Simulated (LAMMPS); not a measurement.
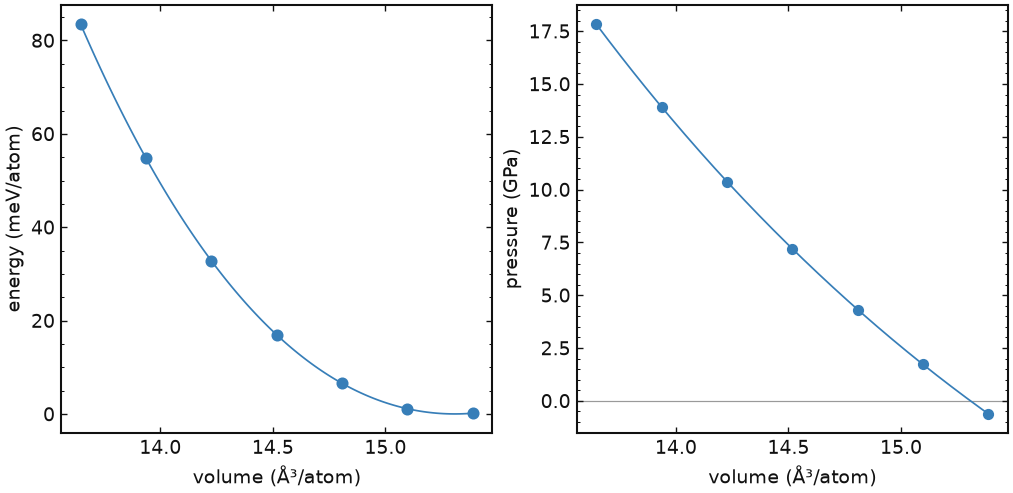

The plot gives the computed energy and pressure against volume for AlPt, space group P2_13 (No. 198).

Cell as given: a = 4.879 Å, b = 4.879 Å, c = 4.879 Å, α = 90.00°, β = 90.00°, γ = 90.00°; 8 atoms.

How it was computed, with LAMMPS 22 Jul 2025 update 4: interatomic potential or force field; energies at scaled volumes of the given cell, shape and fractions fixed unless a setting frees them, counted from the fit's minimum, third-order Birch-Murnaghan fit.

method MEAM; potentials library.meam.

The numbers behind the figure:

| volume (Å³/atom) | energy (meV/atom) | pressure (GPa) |
| --- | --- | --- |
| 13.65 | 83.49 | 17.83 |
| 13.94 | 54.79 | 13.91 |
| 14.23 | 32.82 | 10.38 |
| 14.52 | 16.95 | 7.20 |
| 14.81 | 6.56 | 4.32 |
| 15.10 | 1.12 | 1.72 |
| 15.39 | 0.16 | −0.62 |

Caveats: cross terms by mixing rule; shape and atomic fractions are frozen while scaling, which makes layered, chain and framework solids too stiff.

Run time: the LAMMPS run behind this needed 0.12 s (wall time) on one thread of Arm Neoverse N1. Command: `lmp -in in.lammps -log none -nocite`. The host was shared, so the time is rough.
